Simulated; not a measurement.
# How the atoms sit in MgAl₂C₂

MgAl₂C₂ (space group P3̄m1, No. 164), with a = 3.347 Å and c = 5.705 Å. The picture shows the structure after relaxing cell and atoms with LDA.

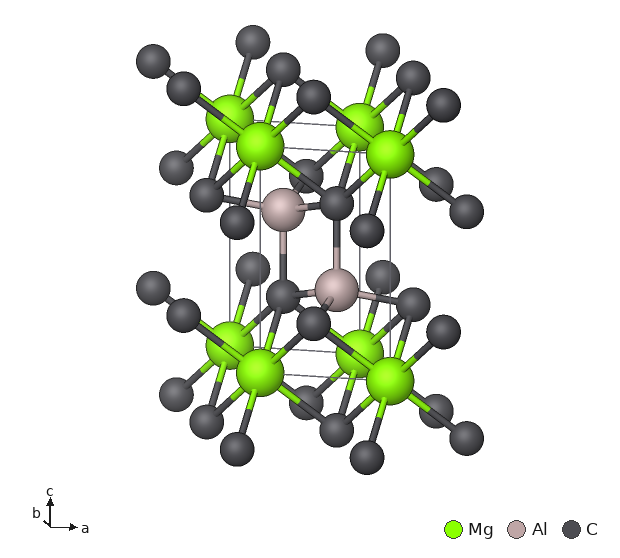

Thin lines mark the conventional cell. Atoms beyond the cell are drawn where they complete the neighbours of those inside.

**By how many C atoms is Mg surrounded, and in which shape?** Six C, at the corners of an octahedron, 2.47 Å away.

**How many C atoms surround each Al, and how are they arranged?** Four C, at the corners of a distorted tetrahedron, three at 1.99 Å and one at 2.18 Å.

Whether MgAl₂C₂ takes this structure at room conditions isn't tested here.

Measured cost: 4.6 s on 4 threads of Arm Neoverse V2, shared host (cell relaxation, LDA, MgAl2C2, 5 atoms, k-mesh 9×9×5, cutoff 420 eV).
